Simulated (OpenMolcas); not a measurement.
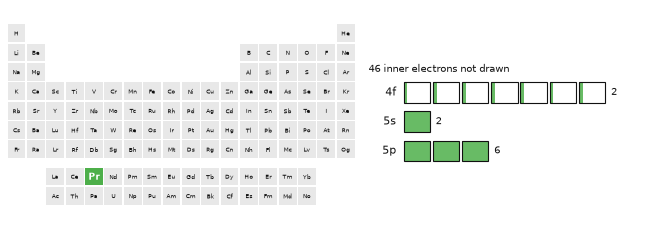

Fig. 1: Left, the place of praseodymium in the periodic table; right, the outer shells of the leading configuration of the lowest level: a box for each of the 2l + 1 orbitals, shaded by the share of the shell that is filled, with the electron count at the right.

## Multiconfigurational calculation for Pr³⁺

- system: Pr³⁺, among 6 point charges of −1 e at 2.91 Å, tetragonal octahedron (D4h), axial distortion 0.96, whose field is part of the energies.
- method: state-averaged SS-CASPT2, IPEA shift 0.25, imaginary shift 0.1 hartree, closed shells 5s 5p correlated, active space 2 electrons in the shell 4f, basis ANO-RCC-VDZP, DKH2 scalar Hamiltonian, spin-orbit coupling by RASSI with atomic mean-field integrals (OpenMolcas)

**Results in brief**

- outcome: converged
- energy of the lowest spin-free term: −9232.00587 hartree
- energy of the lowest spin-orbit level: −9232.01798 hartree
- CASPT2 correlation energy: −0.2013 hartree
- largest spread among components of a term: 8.8 cm⁻¹
- lowest reference weight: 0.927
- hardware: 1 thread of Intel Xeon (Emerald Rapids), 192 GiB of memory available, shared host
- wall time: 8.7 s

**Notes**

Caveats: point charges have no covalency.

**Input**
```
&GATEWAY
Coord
1

Pr 0.0 0.0 0.0
Basis=ANO-RCC-VDZP
Group=XYZ
NoMove
AngMom=0.0 0.0 0.0
AMFI
XField
3 Angstrom 0
2.910000 0.000000 0.000000 -1.000000
0.000000 2.910000 0.000000 -1.000000
0.000000 0.000000 2.793600 -1.000000
&SEWARD
&RASSCF
FileOrb=start.orb
Symmetry=1
Spin=3
nActEl=2 0 0
Inactive=15 12
Ras2=0 7
CIRoot=21 21 1
SDav=21
CIMx=300
Iter=120 100
PrWF=0.3
OrbListing=Nothing
MaxOrb=0
>>> COPY $Project.JobIph JOB001
&RASSCF
FileOrb=start.orb
Symmetry=1
Spin=1
nActEl=2 0 0
Inactive=15 12
Ras2=0 7
CIRoot=28 28 1
SDav=28
CIMx=300
Iter=120 100
PrWF=0.3
OrbListing=Nothing
MaxOrb=0
CIOnly
>>> COPY $Project.JobIph JOB002
&RASSI
NrOfJobIphs=2 21 27
1 2 3 4 5 6 7 8 9 10 11 12 13 14 15 16 17 18 19 20 21
1 2 3 4 5 6 7 8 9 10 11 12 13 14 15 16 17 18 19 20 21 22 23 24 25 26 27
IphNames
JOB001
JOB002
EJob
SpinOrbit
DIPRint=1.0
SOCoupling=1000.0
Subsets=2
Property=9
'ANGMOM' 1 'ANGMOM' 2 'ANGMOM' 3 'MLTPL  1' 1 'MLTPL  1' 2 'MLTPL  1' 3
'AMFI' 1 'AMFI' 2 'AMFI' 3
SOProperty=3
'ANGMOM' 1 'ANGMOM' 2 'ANGMOM' 3
>>> COPY JOB001 $Project.JobIph
&CASPT2
Multistate=21 1 2 3 4 5 6 7 8 9 10 11 12 13 14 15 16 17 18 19 20 21
NoMult
Frozen=14 9
IPEA=0.25
Imaginary=0.1
MaxIter=60
WThr=0.0 0.3 0.05
PrWF=0.5
NoMix
>>> COPY JOB002 $Project.JobIph
&CASPT2
Multistate=27 1 2 3 4 5 6 7 8 9 10 11 12 13 14 15 16 17 18 19 20 21 22
23 24 25 26 27
NoMult
Frozen=14 9
IPEA=0.25
Imaginary=0.1
MaxIter=60
WThr=0.0 0.3 0.05
PrWF=0.5
NoMix
```

The file start.orb holds starting orbitals from an earlier step. A driver script formed the levels outside the program, from RASSI's spin-orbit matrix and the CASPT2 energies (for multi-state variants, the effective Hamiltonian), averaged over the components of each term or state. The log and the time are those of the CASPT2 step.

Run as:
```bash
OMP_NUM_THREADS=1 MOLCAS_MEM=2252 MOLCAS_PROJECT=a pymolcas a.inp > a.log  # once for each step of the input, in one work folder
```

**Output (extracts)**
```
--- CASPT2 ---
Orbital specifications:
      -----------------------

      Symmetry species                           1   2
                                                ag  au
      Frozen orbitals                           14   9
      Inactive orbitals                          1   3
      Active orbitals                            0   7
      Secondary orbitals                        21  13
      Deleted orbitals                           0   0
      Number of basis functions                 36  32
Type of calculation                        SS-CASPT2
      Fock operator                              state-specific
      IPEA shift                                 0.25
      Real shift                                 0.00
      Imaginary shift                            0.10
      The input orbitals will be transformed to quasi-canonical
Reference energy:       -9231.8045838957
      E2 (Non-variational):      -0.2010779950
      Shift correction:          -0.0002033486
      E2 (Variational):          -0.2012813436
      Total energy:           -9232.0058652393
      Residual norm:              0.0000009055
      Reference weight:           0.94259
      Contributions to the CASPT2 correlation energy
      Active & Virtual Only:         -0.0034175297
      One Inactive Excited:          -0.0516375829
      Two Inactive Excited:          -0.1460228824
Reference energy:       -9231.8045838957
      E2 (Non-variational):      -0.2010780027
      Shift correction:          -0.0002033487
      E2 (Variational):          -0.2012813513
      Total energy:           -9232.0058652470
      Residual norm:              0.0000009055
      Reference weight:           0.94259
      Contributions to the CASPT2 correlation energy
      Active & Virtual Only:         -0.0034175298
      One Inactive Excited:          -0.0516375904
      Two Inactive Excited:          -0.1460228825
::    CASPT2 Root  1     Total energy:  -9232.00586524
::    CASPT2 Root  2     Total energy:  -9232.00586525
::    CASPT2 Root  3     Total energy:  -9232.00510570
::    CASPT2 Root  4     Total energy:  -9232.00501256
::    CASPT2 Root  5     Total energy:  -9232.00501257
::    CASPT2 Root  6     Total energy:  -9232.00472955
::    CASPT2 Root  7     Total energy:  -9232.00442008
::    CASPT2 Root  8     Total energy:  -9232.00460787
::    CASPT2 Root  9     Total energy:  -9232.00434558
::    CASPT2 Root 10     Total energy:  -9232.00455240
::    CASPT2 Root 11     Total energy:  -9232.00455241
::    CASPT2 Root 12     Total energy:  -9231.98309153
::    CASPT2 Root 13     Total energy:  -9231.98283964
::    CASPT2 Root 14     Total energy:  -9231.98283964
::    CASPT2 Root 15     Total energy:  -9231.98320483
::    CASPT2 Root 16     Total energy:  -9231.98320482
::    CASPT2 Root 17     Total energy:  -9231.98324905
::    CASPT2 Root 18     Total energy:  -9231.98298207
::    CASPT2 Root 19     Total energy:  -9231.89660242
::    CASPT2 Root 20     Total energy:  -9231.89637550
::    CASPT2 Root 21     Total energy:  -9231.89637548
--- CASPT2 ---
Orbital specifications:
      -----------------------

      Symmetry species                           1   2
                                                ag  au
      Frozen orbitals                           14   9
      Inactive orbitals                          1   3
      Active orbitals                            0   7
      Secondary orbitals                        21  13
      Deleted orbitals                           0   0
      Number of basis functions                 36  32
Type of calculation                        SS-CASPT2
      Fock operator                              state-specific
      IPEA shift                                 0.25
      Real shift                                 0.00
      Imaginary shift                            0.10
      The input orbitals will be transformed to quasi-canonical
Reference energy:       -9231.7733179386
      E2 (Non-variational):      -0.2026395114
      Shift correction:          -0.0003414482
      E2 (Variational):          -0.2029809596
      Total energy:           -9231.9762988981
      Residual norm:              0.0000004444
      Reference weight:           0.93939
      Contributions to the CASPT2 correlation energy
      Active & Virtual Only:         -0.0061970847
      One Inactive Excited:          -0.0504112361
      Two Inactive Excited:          -0.1460311905
Reference energy:       -9231.7732627869
      E2 (Non-variational):      -0.2043419238
      Shift correction:          -0.0008471975
      E2 (Variational):          -0.2051891213
      Total energy:           -9231.9784519081
      Residual norm:              0.0000002061
      Reference weight:           0.93556
      Contributions to the CASPT2 correlation energy
      Active & Virtual Only:         -0.0069378849
      One Inactive Excited:          -0.0512888814
      Two Inactive Excited:          -0.1461151575
::    CASPT2 Root  1     Total energy:  -9231.97629890
::    CASPT2 Root  2     Total energy:  -9231.97845191
::    CASPT2 Root  3     Total energy:  -9231.97607865
::    CASPT2 Root  4     Total energy:  -9231.97603848
::    CASPT2 Root  5     Total energy:  -9231.97492878
::    CASPT2 Root  6     Total energy:  -9231.97443788
::    CASPT2 Root  7     Total energy:  -9231.97407810
::    CASPT2 Root  8     Total energy:  -9231.97407684
::    CASPT2 Root  9     Total energy:  -9231.97386697
::    CASPT2 Root 10     Total energy:  -9231.92429040
::    CASPT2 Root 11     Total energy:  -9231.92429039
::    CASPT2 Root 12     Total energy:  -9231.92374772
::    CASPT2 Root 13     Total energy:  -9231.92338902
::    CASPT2 Root 14     Total energy:  -9231.92285735
::    CASPT2 Root 15     Total energy:  -9231.89839329
::    CASPT2 Root 16     Total energy:  -9231.89839328
::    CASPT2 Root 17     Total energy:  -9231.89901154
::    CASPT2 Root 18     Total energy:  -9231.89868650
::    CASPT2 Root 19     Total energy:  -9231.89536340
::    CASPT2 Root 20     Total energy:  -9231.89446601
::    CASPT2 Root 21     Total energy:  -9231.89856105
::    CASPT2 Root 22     Total energy:  -9231.89856106
::    CASPT2 Root 23     Total energy:  -9231.89789058
::    CASPT2 Root 24     Total energy:  -9231.89657396
::    CASPT2 Root 25     Total energy:  -9231.89501474
::    CASPT2 Root 26     Total energy:  -9231.89501472
::    CASPT2 Root 27     Total energy:  -9231.89571661
```

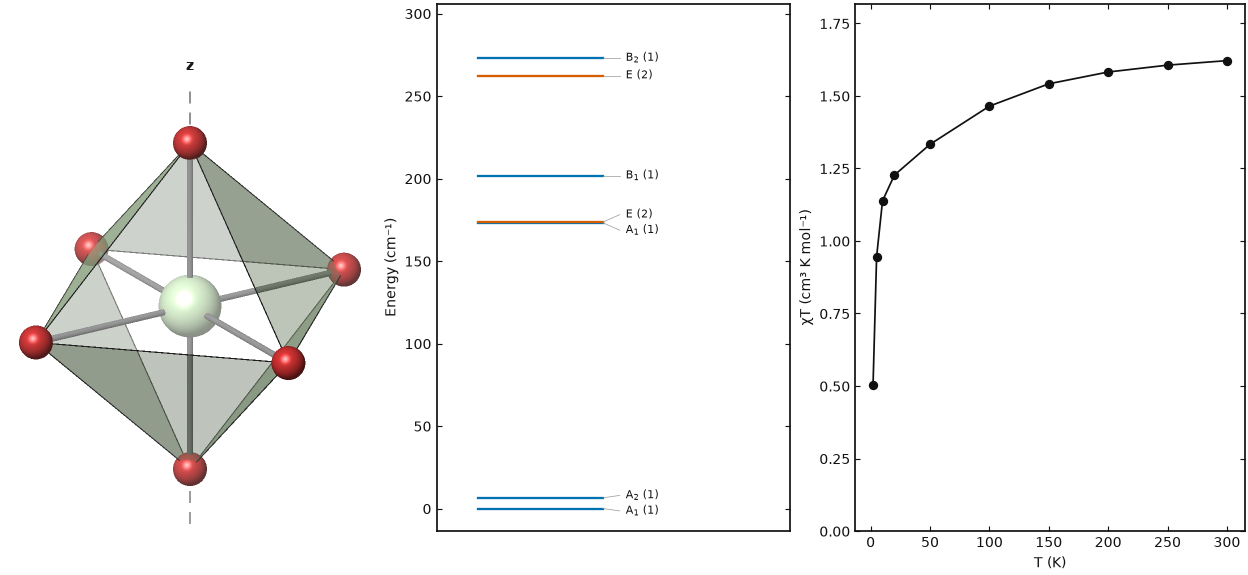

Fig. 2: Pr³⁺ (4f²) among 6 point charges of −1 e at 2.91 Å, arranged as: tetragonal octahedron (D4h), axial distortion 0.96, with its levels and susceptibility. Labels give the representation in O, Td, D4 or D3 as the site allows (double group for half-integer spin) where it could be assigned and, in brackets, the degeneracy; spin-free states, where drawn, share the zero of the spin-orbit levels. Powder susceptibility by Van Vleck's formula. The ground level is A₁, non-degenerate, 97 % from states of spin multiplicity 3 (of the 28 states of multiplicity 1, 27 enter the spin-orbit step), effective J = 4.00, with |mJ| = 4 the largest share (94 %). The next level lies at 6.5 cm⁻¹ (A₂). The lowest J multiplet spreads over 273 cm⁻¹. χT is 0.504 cm³ K mol⁻¹ at 2 K and 1.62 at 300 K, an effective moment of 3.60 μB.
